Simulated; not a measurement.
# The two refractive indices of BN

BN in the hexagonal space group P6₃mc, a = 2.536 Å and c = 4.199 Å. The run used LDA, from independent transitions between the bands, on a mesh of 12 × 12 × 6 k-points.

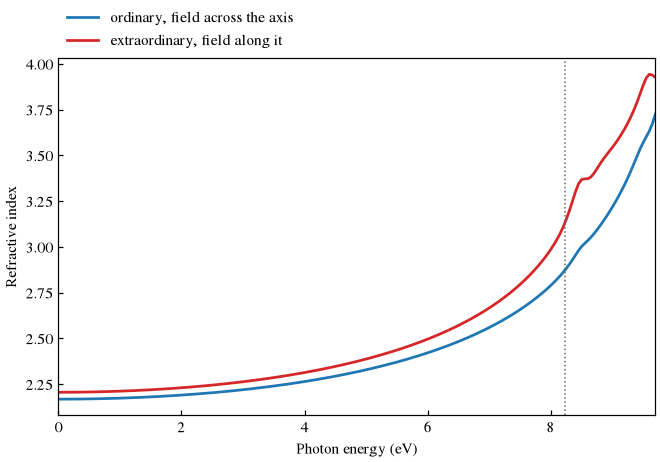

| photon energy (eV) | ordinary | extraordinary | difference |
| --- | --- | --- | --- |
| 0 | 2.168 | 2.206 | 0.038 |
| 1 | 2.173 | 2.212 | 0.039 |
| 2 | 2.190 | 2.230 | 0.040 |
| 3 | 2.220 | 2.263 | 0.043 |
| 4 | 2.264 | 2.313 | 0.049 |

In this calculation the crystal is optically positive below the gap: light polarised along the optic axis sees the higher index, and the difference far below the gap is 0.038. At 8.1 eV, just below the smallest vertical gap on the mesh of 8.23 eV, it is 0.218. The dotted line marks that gap. The run leaves out local fields, which act differently on the two directions, so the difference may come out otherwise with them.

Weak waves in the curves can still stem from the k-mesh. Excitons, which would raise the index near the gap, are left out. The smallest gap of all, 5.19 eV on the mesh, is indirect; the weak absorption that sets in there needs phonons and is missing here. Since LDA tends to underestimate gaps, a measured index is probably lower. BN forms this wurtzite structure only under pressure.

Measured cost: 15 s on 4 threads of Intel Xeon Platinum 8488C (Sapphire Rapids), shared host (SCF and optical response, LDA, BN, 4 atoms, k-mesh 10×10×5, cutoff 420 eV, dense mesh 12×12×6).
